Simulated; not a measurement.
# Relaxation around an O vacancy in Li₂O

An O vacancy in Li₂O, a crystal with space group Fm3̄m: charge state −1, in a supercell of 80 atoms whose total spin moment was set to 1 μB. The atoms were relaxed with PBEsol.

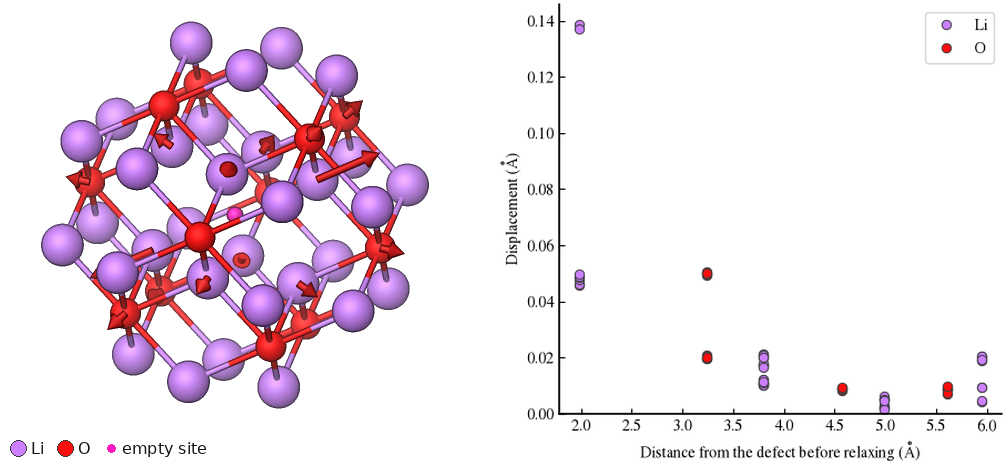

Left: the surroundings of the defect before relaxing, with arrows 11 times as long as the displacements. Right: how far each atom moves.

The nearest neighbours of the empty site are eight Li. Their distance from it grows from 1.98 to 2.05 Å on average. They don't all do so alike: afterwards they lie between 2.03 and 2.12 Å away. The largest displacement is 0.14 Å; beyond 4.9 Å, half the shortest distance between a defect and its periodic image, no atom moves by more than 0.03 Å.

The run (relaxation of atoms, PBEsol, spin-polarised, Li27O13, 80 atoms, charge -1, k-mesh 1×1×1, cutoff 420 eV) took 95 s on 4 threads of Arm Neoverse V1, shared host.
